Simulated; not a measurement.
# FH₃SSi₂: one molecule under many settings

How do the results and run time of FH₃SSi₂ respond when the settings are drawn wide?

Program: an electronic-structure code, Gaussian basis. Level of theory: the settings change from run to run. These are calculated values, not measurements.

### 1 The geometry

An earlier PBE0-D4 in a triple-zeta def2 set relaxation fixed the geometry.

SMILES `F[SiH]1[SiH2]S1`, 7 atoms, charge 0, spin multiplicity 1.

Atoms are counted from 1 here; the program's logs count them from 0.

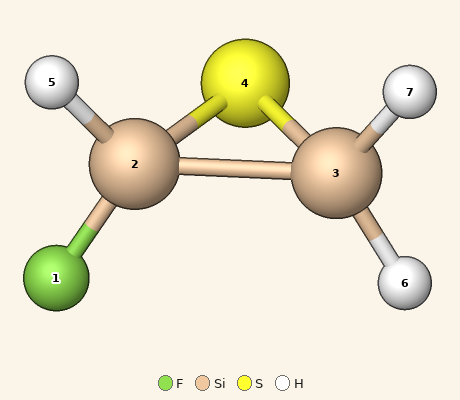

The structure; fluorine green, silicon light orange, sulfur yellow, hydrogen white; atoms are numbered from 1 in the order of the file.

Geometry (Å):

```
F    -2.32187    0.28956    0.25581
Si   -0.91689    0.31992   -0.49882
Si    1.00084   -0.11253    0.56729
S     0.05181   -1.54558   -0.76419
H    -1.10491    1.14150   -1.71015
H     1.02343   -0.52635    1.98946
H     2.32880    0.36548    0.11481
```

### 2 SPW92/def2-mTZVP

Set apart from the defaults: the search for lower states set to light.

File in.yaml:

```yaml
crystal:
  periodic: [false, false, false]
  atoms:
    - {symbol: F, position_ang: [-2.321868, 0.289562, 0.255807]}
    - {symbol: Si, position_ang: [-0.916891, 0.319915, -0.498824]}
    - {symbol: Si, position_ang: [1.000836, -0.112529, 0.567285]}
    - {symbol: S, position_ang: [0.051808, -1.545576, -0.764186]}
    - {symbol: H, position_ang: [-1.104910, 1.141498, -1.710147]}
    - {symbol: H, position_ang: [1.023429, -0.526350, 1.989458]}
    - {symbol: H, position_ang: [2.328796, 0.365479, 0.114808]}
basis:
  gaussian: {orbitals: def2-mTZVP}
hamiltonian: {xc: {name: SPW92}}
scf: {lower_state_search: light}
```

Run with:

```console
dft run in.yaml --threads 2 --pin off --events-out ev --progress --plain --max-ram 4352MiB
```

Log:

```text
Functional definition: SPW92
  name "SPW92"
  cite "Dirac, Proc. Camb. Phil. Soc. 26, 376 (1930) doi:10.1017/S0305004100016108"
  cite "Slater, Phys. Rev. 81, 385 (1951) doi:10.1103/PhysRev.81.385"
  cite "Perdew & Wang, Phys. Rev. B 45, 13244 (1992) doi:10.1103/PhysRevB.45.13244"
  exchange = slater_x
  correlation = pw_c
929 factors; their error is unknown
mean field evaluation 1: about -29239.3995 eV, gradient 3.6e1 eV
mean field evaluation 2: about -29234.6361 eV, gradient 7.0e1 eV
mean field evaluation 4: about -29241.9528 eV, gradient 3.5e0 eV
mean field evaluation 8: about -29241.9676 eV, gradient 1.1e-1 eV
mean field evaluation 16: about -29241.9676 eV, gradient 1.3e-5 eV
mean field -29241.96762008 eV, -1074.6224891202 hartree, gradient 1.3e-5 eV, S^2 0.000000; 0 other end points of the search recorded, 0 dependent functions left out
reference -29241.96765738 eV, -1074.6224904910 hartree; 28, 28 occupied and 66, 66 virtual orbitals, 929 factors
Total energy: -29241.96765738 eV, -1074.6224904910 hartree
```

It took 0.55 s on 2 threads of Arm Neoverse V2, shared host.

### 3 B97/def2-SVPD

Options: multiplicity 3, density fitting with def2-universal-jkfit.

in.yaml, as its differences from that of step 2:

```diff
@@ -11,4 +11,5 @@
 basis:
-  gaussian: {orbitals: def2-mTZVP}
-hamiltonian: {xc: {name: SPW92}}
-scf: {lower_state_search: light}
+  gaussian: {orbitals: def2-SVPD, fitting: {mean_field: def2-universal-jkfit}}
+magnetization: {spin_polarized: true, initial_magnetization: 2}
+hamiltonian: {xc: {name: B97}}
+output: {forces: true}
```

The command is unchanged.

Log:

```text
Functional definition: B97
  name "B97"
  cite "Becke, J. Chem. Phys. 107, 8554 (1997) doi:10.1063/1.475007"
  parameter cx = 0.1943
  parameter cx0 = 0.8094
  parameter cx1 = 0.5073
  parameter cx2 = 0.7481
  parameter css0 = 0.1737
  parameter css1 = 2.3487
  parameter css2 = -2.4868
  parameter cos0 = 0.9454
  parameter cos1 = 0.7471
  parameter cos2 = -4.5961
  exchange = spin_sum(e_x_unif_s*poly(b97_u_x, cx0, cx1, cx2)) + cx*exact_x
  correlation = spin_sum(e_c_pw_same_spin*poly(b97_u_same, css0, css1, css2))
      + integral(e_c_pw_opposite_spin*poly(b97_u_opposite, cos0, cos1, cos2))
515 factors; integrals over basis functions are off by at most 3.4e-1 eV
mean field evaluation 1: about -29336.7843 eV, gradient 2.4e1 eV
mean field evaluation 2: about -29330.2567 eV, gradient 5.1e1 eV
mean field evaluation 4: about -29338.9669 eV, gradient 2.3e0 eV
mean field evaluation 8: about -29339.0094 eV, gradient 1.6e-1 eV
mean field evaluation 16: about -29339.0165 eV, gradient 1.3e-2 eV
mean field evaluation 32: about -29339.0165 eV, gradient 2.0e-5 eV
mean field evaluation 64: about -29338.7676 eV, gradient 5.1e0 eV
mean field -29339.01654855 eV, -1078.1889714595 hartree, gradient 4.3e-7 eV, S^2 2.005453; 8 other end points of the search recorded, 0 dependent functions left out
the calculation of the forces begins
reference -29339.01658784 eV, -1078.1889729034 hartree; 29, 27 occupied and 93, 95 virtual orbitals, 515 factors
Total energy: -29339.01658784 eV, -1078.1889729034 hartree
Atom 0 at    -2.321868     0.289562     0.255807 Å, force    -2.627709    -0.017649     0.665034 eV/Å
Atom 1 at    -0.916891     0.319915    -0.498824 Å, force    -1.971560     0.052534    -1.329202 eV/Å
Atom 2 at     1.000836    -0.112529     0.567285 Å, force     3.892092    -0.118073     1.549158 eV/Å
Atom 3 at     0.051808    -1.545576    -0.764186 Å, force     0.189278    -0.201912    -0.634433 eV/Å
Atom 4 at    -1.104910     1.141498    -1.710147 Å, force     0.475027     0.364288    -0.161377 eV/Å
Atom 5 at     1.023429    -0.526350     1.989458 Å, force    -0.338414     0.413429     0.176285 eV/Å
Atom 6 at     2.328796     0.365479     0.114808 Å, force     0.381286    -0.492617    -0.265465 eV/Å
Dipole moment:     0.034958     0.149695    -0.126693 e Å
```

It took 27 s on 2 threads of Arm Neoverse V2, shared host; peak memory 0.38 GiB.

Largest force 4.191 eV/Å, dipole 0.96 D, ⟨S²⟩ 2.005.

### 4 r2SCANh/aug-cc-pVTZ

Set apart from the defaults: high accuracy.

in.yaml, as its differences from that of step 3:

```diff
@@ -11,5 +11,4 @@
 basis:
-  gaussian: {orbitals: def2-SVPD, fitting: {mean_field: def2-universal-jkfit}}
-magnetization: {spin_polarized: true, initial_magnetization: 2}
-hamiltonian: {xc: {name: B97}}
-output: {forces: true}
+  gaussian: {orbitals: aug-cc-pVTZ}
+hamiltonian: {xc: {name: r2SCANh}}
+accuracy: high
```

Same command.

Log:

```text
Functional definition: r2SCANh
  name "r2SCANh"
  cite "Bursch, Neugebauer, Ehlert & Grimme, J. Chem. Phys. 156, 134105 (2022) doi:10.1063/5.0086040"
  cite "Furness, Kaplan, Ning, Perdew & Sun, J. Phys. Chem. Lett. 11, 8208 (2020) doi:10.1021/acs.jpclett.0c02405"
  cite "Furness, Kaplan, Ning, Perdew & Sun, J. Phys. Chem. Lett. 11, 9248 (2020) doi:10.1021/acs.jpclett.0c03077"
  parent r2scan
  parameter a = 0.1
  parameter k0 = 0.174
  parameter k1 = 0.065
  parameter a1 = 4.9479
  exchange = (1 - a)*r2scan_x(k0 = k0, k1 = k1, a1 = a1) + a*exact_x
  correlation = r2scan_c
4032 factors; integrals over basis functions are off by at most 3.5e-9 eV
mean field evaluation 1: about -29355.1266 eV, gradient 3.6e1 eV
mean field evaluation 2: about -29353.1664 eV, gradient 5.3e1 eV
mean field evaluation 4: about -29357.3749 eV, gradient 1.9e0 eV
mean field evaluation 8: about -29357.4677 eV, gradient 1.7e-1 eV
mean field evaluation 16: about -29357.4678 eV, gradient 1.9e-4 eV
mean field -29357.46776089 eV, -1078.8670410064 hartree, gradient 8.5e-8 eV, S^2 0.000000; 0 other end points of the search recorded, 0 dependent functions left out
reference -29357.46776318 eV, -1078.8670410904 hartree; 28, 28 occupied and 237, 237 virtual orbitals, 4032 factors
Total energy: -29357.46776318 eV, -1078.8670410904 hartree
```

It took 37 s on 2 threads of Arm Neoverse V2, shared host; peak memory 2.1 GiB.

### 5 BHLYP/cc-pVDZ

Set apart from the defaults: a point charge of 1.00 e beside it, D4 dispersion, high accuracy.

in.yaml, as its differences from that of step 4:

```diff
@@ -11,4 +11,4 @@
 basis:
-  gaussian: {orbitals: aug-cc-pVTZ}
-hamiltonian: {xc: {name: r2SCANh}}
+  gaussian: {orbitals: cc-pVDZ, point_charges: [{charge: 1.00, position_ang: [7.195, -0.807, -0.845]}]}
+hamiltonian: {xc: {name: BHLYP}, dispersion: d4}
 accuracy: high
```

Same command.

Log:

```text
Functional definition: BHLYP
  name "BHLYP"
  cite "Becke, J. Chem. Phys. 98, 1372 (1993) doi:10.1063/1.464304"
  cite "Becke, Phys. Rev. A 38, 3098 (1988) doi:10.1103/PhysRevA.38.3098"
  cite "Lee, Yang & Parr, Phys. Rev. B 37, 785 (1988) doi:10.1103/PhysRevB.37.785"
  parameter a = 0.5
  exchange = (1 - a)*b88_x + a*exact_x
  correlation = lyp_c
1877 factors; integrals over basis functions are off by at most 3.5e-9 eV
mean field evaluation 1: about -29355.4093 eV, gradient 2.8e1 eV
mean field evaluation 2: about -29355.2702 eV, gradient 3.1e1 eV
mean field evaluation 4: about -29356.7793 eV, gradient 1.8e0 eV
mean field evaluation 8: about -29357.1545 eV, gradient 1.6e-1 eV
mean field evaluation 16: about -29357.1546 eV, gradient 6.7e-5 eV
mean field -29357.15457371 eV, -1078.8555315897 hartree, gradient 3.7e-8 eV, S^2 0.000000; 0 other end points of the search recorded, 0 dependent functions left out
reference -29357.15460103 eV, -1078.8555325939 hartree; 28, 28 occupied and 55, 55 virtual orbitals, 1877 factors
Total energy: -29357.43286703 eV, -1078.8657586808 hartree
```

Run time: 4.2 s. Hardware: 2 threads of Arm Neoverse V2, shared host; peak memory 0.29 GiB.

### 6 wB97X-V/def2-SVPD

Options: charge -1, multiplicity 2.

in.yaml, as its differences from that of step 5:

```diff
@@ -11,4 +11,6 @@
 basis:
-  gaussian: {orbitals: cc-pVDZ, point_charges: [{charge: 1.00, position_ang: [7.195, -0.807, -0.845]}]}
-hamiltonian: {xc: {name: BHLYP}, dispersion: d4}
-accuracy: high
+  gaussian: {orbitals: def2-SVPD}
+total_charge: -1
+magnetization: {spin_polarized: true, initial_magnetization: 1}
+hamiltonian: {xc: {name: wB97X-V}}
+output: {forces: true}
```

The command is unchanged.

Log:

```text
Functional definition: wB97X-V
  name "wB97X-V"
  cite "Mardirossian & Head-Gordon, Phys. Chem. Chem. Phys. 16, 9904 (2014) doi:10.1039/C3CP54374A"
  cite "Becke, J. Chem. Phys. 107, 8554 (1997) doi:10.1063/1.475007"
  cite "Vydrov & Van Voorhis, J. Chem. Phys. 133, 244103 (2010) doi:10.1063/1.3521275"
  parameter omega = 0.3/bohr
  parameter cx = 0.167
  parameter cx1 = 0.603
  parameter cx2 = 1.194
  parameter css0 = 0.556
  parameter css1 = -0.257
  parameter cos0 = 1.219
  parameter cos1 = -1.850
  parameter b = 6.0
  parameter c = 0.01
  exchange = spin_sum(e_x_unif_sr(omega)*poly(b97_u_x, 1 - cx, cx1, cx2)) + cx*exact_x_sr(omega) + exact_x_lr(omega)
  correlation = spin_sum(e_c_pw_same_spin*poly(b97_u_same, css0, css1))
      + integral(e_c_pw_opposite_spin*poly(b97_u_opposite, cos0, cos1)) + vv10(b, c)
1163 factors; integrals over basis functions are off by at most 9.2e-4 eV
487 factors; integrals over basis functions are off by at most 1.2e-5 eV
mean field evaluation 1: about -29340.2912 eV, gradient 1.6e1 eV
mean field evaluation 2: about -29341.2978 eV, gradient 1.2e1 eV
mean field evaluation 4: about -29342.1335 eV, gradient 1.0e0 eV
mean field evaluation 8: about -29342.1620 eV, gradient 1.2e-1 eV
mean field evaluation 16: about -29342.1649 eV, gradient 1.7e-2 eV
mean field evaluation 32: about -29342.1650 eV, gradient 1.1e-3 eV
mean field evaluation 64: about -29342.0965 eV, gradient 8.4e-1 eV
mean field -29342.16500591 eV, -1078.3046751334 hartree, gradient 5.1e-7 eV, S^2 0.754452; 6 other end points of the search recorded, 0 dependent functions left out
the calculation of the forces begins
reference -29342.16500569 eV, -1078.3046751255 hartree; 29, 28 occupied and 93, 94 virtual orbitals, 1163 factors
Total energy: -29342.16500569 eV, -1078.3046751255 hartree
Atom 0 at    -2.321868     0.289562     0.255807 Å, force    -2.479206     0.016033     0.876034 eV/Å
Atom 1 at    -0.916891     0.319915    -0.498824 Å, force     1.925418    -0.013950    -0.528319 eV/Å
Atom 2 at     1.000836    -0.112529     0.567285 Å, force     1.599690     1.747369     1.776990 eV/Å
Atom 3 at     0.051808    -1.545576    -0.764186 Å, force    -0.891501    -1.753303    -1.668698 eV/Å
Atom 4 at    -1.104910     1.141498    -1.710147 Å, force    -0.262773     0.236286    -0.426591 eV/Å
Atom 5 at     1.023429    -0.526350     1.989458 Å, force    -0.056755    -0.042157     0.149928 eV/Å
Atom 6 at     2.328796     0.365479     0.114808 Å, force     0.165127    -0.190278    -0.179344 eV/Å
Dipole moment:    -0.676228     0.146339    -0.356800 e Å
```

Wall time 51 s (2 threads of Arm Neoverse V2, shared host); peak memory 0.59 GiB.

Largest force 2.961 eV/Å, ⟨S²⟩ 0.754.

### 7 PBE/6-31++G**

This run has D3(BJ) with three-body dispersion.

in.yaml, as its differences from that of step 6:

```diff
@@ -11,6 +11,4 @@
 basis:
-  gaussian: {orbitals: def2-SVPD}
-total_charge: -1
-magnetization: {spin_polarized: true, initial_magnetization: 1}
-hamiltonian: {xc: {name: wB97X-V}}
+  gaussian: {orbitals: "6-31++G**"}
+hamiltonian: {xc: {name: PBE}, dispersion: d3bjatm}
 output: {forces: true}
```

The command is unchanged.

Log:

```text
Functional definition: PBE
  name "PBE"
  cite "Perdew, Burke & Ernzerhof, Phys. Rev. Lett. 77, 3865 (1996) doi:10.1103/PhysRevLett.77.3865"
  parent pbe
  parameter kappa = 0.804
  parameter beta = 0.06672455060314922
  exchange = pbe_x(kappa = kappa, mu = beta*pi^2/3)
  correlation = pbe_c(beta = beta)
1045 factors; their error is unknown
mean field evaluation 1: about -29339.0076 eV, gradient 3.6e1 eV
mean field evaluation 2: about -29334.1040 eV, gradient 6.9e1 eV
mean field evaluation 4: about -29341.8876 eV, gradient 3.0e0 eV
mean field evaluation 8: about -29341.8699 eV, gradient 1.2e-1 eV
mean field evaluation 16: about -29341.8699 eV, gradient 3.5e-5 eV
mean field -29341.86994036 eV, -1078.2938316746 hartree, gradient 3.5e-5 eV, S^2 0.000000; 0 other end points of the search recorded, 0 dependent functions left out
the calculation of the forces begins
reference -29341.87002121 eV, -1078.2938346456 hartree; 28, 28 occupied and 78, 78 virtual orbitals, 1045 factors
Total energy: -29342.05414135 eV, -1078.3006009359 hartree
Atom 0 at    -2.321868     0.289562     0.255807 Å, force    -1.345073    -0.017712     0.751579 eV/Å
Atom 1 at    -0.916891     0.319915    -0.498824 Å, force     0.940837     0.292677    -0.607537 eV/Å
Atom 2 at     1.000836    -0.112529     0.567285 Å, force     0.182437     0.188579     0.218697 eV/Å
Atom 3 at     0.051808    -1.545576    -0.764186 Å, force     0.033456    -0.620414    -0.305050 eV/Å
Atom 4 at    -1.104910     1.141498    -1.710147 Å, force    -0.015284     0.137423    -0.209096 eV/Å
Atom 5 at     1.023429    -0.526350     1.989458 Å, force    -0.010324    -0.063306     0.232873 eV/Å
Atom 6 at     2.328796     0.365479     0.114808 Å, force     0.213952     0.082752    -0.081466 eV/Å
Dipole moment:     0.264418     0.279925     0.037012 e Å
```

Wall time 1.8 s (2 threads of Arm Neoverse V2, shared host).

Largest force 1.541 eV/Å, dipole 1.86 D.

### 8 HSE06/aug-cc-pVDZ

This run has high accuracy.

in.yaml, as its differences from that of step 7:

```diff
@@ -11,4 +11,4 @@
 basis:
-  gaussian: {orbitals: "6-31++G**"}
-hamiltonian: {xc: {name: PBE}, dispersion: d3bjatm}
-output: {forces: true}
+  gaussian: {orbitals: aug-cc-pVDZ}
+hamiltonian: {xc: {name: HSE06}}
+accuracy: high
```

The command is unchanged.

Log:

```text
Functional definition: HSE06
  name "HSE06"
  cite "Heyd, Scuseria & Ernzerhof, J. Chem. Phys. 118, 8207 (2003) doi:10.1063/1.1564060"
  cite "Krukau, Vydrov, Izmaylov & Scuseria, J. Chem. Phys. 125, 224106 (2006) doi:10.1063/1.2404663"
  cite "Heyd & Scuseria, J. Chem. Phys. 120, 7274 (2004) doi:10.1063/1.1668634"
  cite "Ernzerhof & Perdew, J. Chem. Phys. 109, 3313 (1998) doi:10.1063/1.476928"
  cite "Perdew, Burke & Ernzerhof, Phys. Rev. Lett. 77, 3865 (1996) doi:10.1103/PhysRevLett.77.3865"
  parent pbe
  parameter a = 0.25
  parameter omega = 0.11/bohr
  # The whole range is PBE's own exchange, as in plane waves. The composition of these papers is wPBEh.
  exchange = pbe_x - a*pbe_x_sr(omega) + a*exact_x_sr(omega)
  correlation = pbe_c
2621 factors; integrals over basis functions are off by at most 3.7e-9 eV
165 factors; integrals over basis functions are off by at most 1.6e-9 eV
mean field evaluation 1: about -29343.0147 eV, gradient 3.2e1 eV
mean field evaluation 2: about -29341.2569 eV, gradient 4.8e1 eV
mean field evaluation 4: about -29345.0499 eV, gradient 1.5e0 eV
mean field evaluation 8: about -29345.1984 eV, gradient 3.0e-1 eV
mean field evaluation 16: about -29345.1987 eV, gradient 2.9e-5 eV
mean field -29345.19868121 eV, -1078.4161606445 hartree, gradient 8.3e-9 eV, S^2 0.000000; 0 other end points of the search recorded, 0 dependent functions left out
reference -29345.19869080 eV, -1078.4161609967 hartree; 28, 28 occupied and 103, 103 virtual orbitals, 2621 factors
Total energy: -29345.19869080 eV, -1078.4161609967 hartree
```

It took 9 s on 2 threads of Arm Neoverse V2, shared host; peak memory 0.63 GiB.

### 9 revPBE0/aug-cc-pVDZ

This run has D3(BJ) dispersion.

in.yaml, as its differences from that of step 8:

```diff
@@ -12,3 +12,2 @@
   gaussian: {orbitals: aug-cc-pVDZ}
-hamiltonian: {xc: {name: HSE06}}
-accuracy: high
+hamiltonian: {xc: {name: revPBE0}, dispersion: d3bj}
```

Same command.

Log:

```text
Functional definition: revPBE0
  name "revPBE0"
  cite "Zhang & Yang, Phys. Rev. Lett. 80, 890 (1998) doi:10.1103/PhysRevLett.80.890"
  cite "Adamo & Barone, J. Chem. Phys. 110, 6158 (1999) doi:10.1063/1.478522"
  cite "Perdew, Burke & Ernzerhof, Phys. Rev. Lett. 77, 3865 (1996) doi:10.1103/PhysRevLett.77.3865"
  parameter a = 0.25
  parameter kappa = 1.245
  parameter beta = 0.06672455060314922
  exchange = (1 - a)*pbe_x(kappa = kappa, mu = beta*pi^2/3) + a*exact_x
  correlation = pbe_c(beta = beta)
1427 factors; their error is unknown
mean field evaluation 1: about -29350.7910 eV, gradient 3.1e1 eV
mean field evaluation 2: about -29349.4135 eV, gradient 4.5e1 eV
mean field evaluation 4: about -29352.5903 eV, gradient 1.2e0 eV
mean field evaluation 8: about -29352.5971 eV, gradient 1.3e-2 eV
mean field -29352.79756236 eV, -1078.6954143758 hartree, gradient 7.4e-5 eV, S^2 0.000000; 0 other end points of the search recorded, 0 dependent functions left out
reference -29352.79762342 eV, -1078.6954166199 hartree; 28, 28 occupied and 103, 103 virtual orbitals, 1427 factors
Total energy: -29353.19444033 eV, -1078.7099993725 hartree
```

Wall time 2.2 s (2 threads of Arm Neoverse V2, shared host); peak memory 0.28 GiB.

### 10 B2PLYP/aug-cc-pVDZ

Options: coordinates scaled by 1.12.

File in.yaml:

```yaml
crystal:
  periodic: [false, false, false]
  atoms:
    - {symbol: F, position_ang: [-2.600493, 0.324309, 0.286503]}
    - {symbol: Si, position_ang: [-1.026918, 0.358305, -0.558683]}
    - {symbol: Si, position_ang: [1.120937, -0.126033, 0.635359]}
    - {symbol: S, position_ang: [0.058025, -1.731045, -0.855888]}
    - {symbol: H, position_ang: [-1.237499, 1.278478, -1.915365]}
    - {symbol: H, position_ang: [1.146241, -0.589512, 2.228193]}
    - {symbol: H, position_ang: [2.608251, 0.409336, 0.128584]}
basis:
  gaussian: {orbitals: aug-cc-pVDZ}
hamiltonian: {xc: {name: B2PLYP}}
output: {forces: true}
```

Same command.

Log:

```text
Functional definition: B2PLYP
  name "B2PLYP"
  cite "Grimme, J. Chem. Phys. 124, 034108 (2006) doi:10.1063/1.2148954"
  cite "Becke, Phys. Rev. A 38, 3098 (1988) doi:10.1103/PhysRevA.38.3098"
  cite "Lee, Yang & Parr, Phys. Rev. B 37, 785 (1988) doi:10.1103/PhysRevB.37.785"
  parameter a = 0.53
  parameter c = 0.27
  exchange = (1 - a)*b88_x + a*exact_x
  correlation = (1 - c)*lyp_c + c*(mp2_os + mp2_ss)
1298 factors; integrals over basis functions are off by at most 7.3e-4 eV
mean field evaluation 1: about -29337.2172 eV, gradient 3.3e1 eV
mean field evaluation 2: about -29337.2631 eV, gradient 3.4e1 eV
mean field evaluation 4: about -29339.6315 eV, gradient 1.9e0 eV
mean field evaluation 8: about -29339.6521 eV, gradient 3.2e-1 eV
mean field evaluation 16: about -29339.6526 eV, gradient 2.1e-4 eV
mean field -29339.65258608 eV, -1078.2123454077 hartree, gradient 1.4e-6 eV, S^2 0.000000; 0 other end points of the search recorded, 0 dependent functions left out
16 core orbitals not correlated: weight in the atoms' cores, before any rotation towards them, 1.000 or more for the frozen orbitals, at most 0.000 for the correlated occupied ones
reference -29339.65279651 eV, -1078.2123531408 hartree; 12, 12 occupied and 103, 103 virtual orbitals, 1298 factors
second order -19.08097179 eV of doubles, -0.00000000 eV of singles
the calculation of the forces begins
Total energy: -29344.80465889 eV, -1078.4016805913 hartree
Atom 0 at    -2.600493     0.324309     0.286503 Å, force     2.582564     0.050125    -1.398137 eV/Å
Atom 1 at    -1.026918     0.358305    -0.558683 Å, force    -0.193035    -0.800823     0.231122 eV/Å
Atom 2 at     1.120937    -0.126033     0.635359 Å, force    -0.345303    -0.548353    -0.343758 eV/Å
Atom 3 at     0.058025    -1.731045    -0.855888 Å, force    -0.200264     2.635308     1.177193 eV/Å
Atom 4 at    -1.237499     1.278478    -1.915365 Å, force     0.202381    -1.243343     1.834260 eV/Å
Atom 5 at     1.146241    -0.589512     2.228193 Å, force    -0.062190     0.605181    -2.134735 eV/Å
Atom 6 at     2.608251     0.409336     0.128584 Å, force    -1.984153    -0.698096     0.634054 eV/Å
Dipole moment:     0.453494     0.372746     0.031425 e Å
```

Wall time 9.5 s (2 threads of Arm Neoverse V2, shared host); peak memory 0.48 GiB.

Largest force 2.937 eV/Å, dipole 2.82 D.

### 11 All runs side by side

```tsv
level	charge	multiplicity	geometry	functions	energy (eV)	time
SPW92/def2-mTZVP	0	1	relaxed	94	-29241.968	0.55 s
B97/def2-SVPD	0	3	relaxed	122	-29339.017	27 s
r2SCANh/aug-cc-pVTZ	0	1	relaxed	265	-29357.468	37 s
BHLYP/cc-pVDZ	0	1	relaxed, point charge	83	-29357.433	4.2 s
wB97X-V/def2-SVPD	-1	2	relaxed	122	-29342.165	51 s
PBE/6-31++G**	0	1	relaxed	106	-29342.054	1.8 s
HSE06/aug-cc-pVDZ	0	1	relaxed	131	-29345.199	9 s
revPBE0/aug-cc-pVDZ	0	1	relaxed	131	-29353.194	2.2 s
B2PLYP/aug-cc-pVDZ	0	1	scaled	131	-29344.805	9.5 s
```

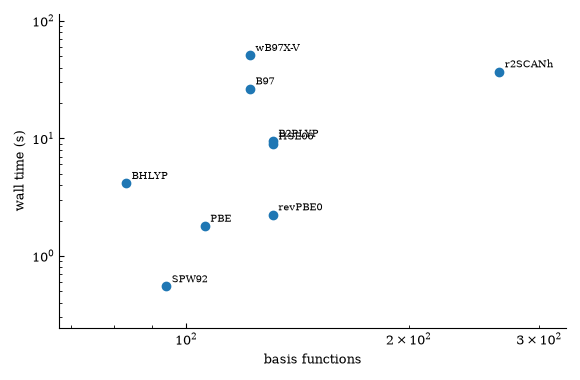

Wall time against the number of basis functions (shared host).

### 12 Summary of results

| quantity | value |
| --- | --- |
| runs | 9 |
| quickest | SPW92/def2-mTZVP, 0.55 s |
| slowest | wB97X-V/def2-SVPD, 51 s |
| spread of total energies, same state and geometry | 115.5 eV |

What this shows: wB97X-V/def2-SVPD took 93 times as long as SPW92/def2-mTZVP. The jobs differ in tasks and options as well as level. The totals spread over 116 eV; they can't be compared across methods or bases. At the PBE0-D4/def2-TZVP geometry and in the same state, runs without warnings or point charges leave forces up to 1.54 eV/Å (PBE/6-31++G**), against 2.9 eV/Å where the atoms were moved.
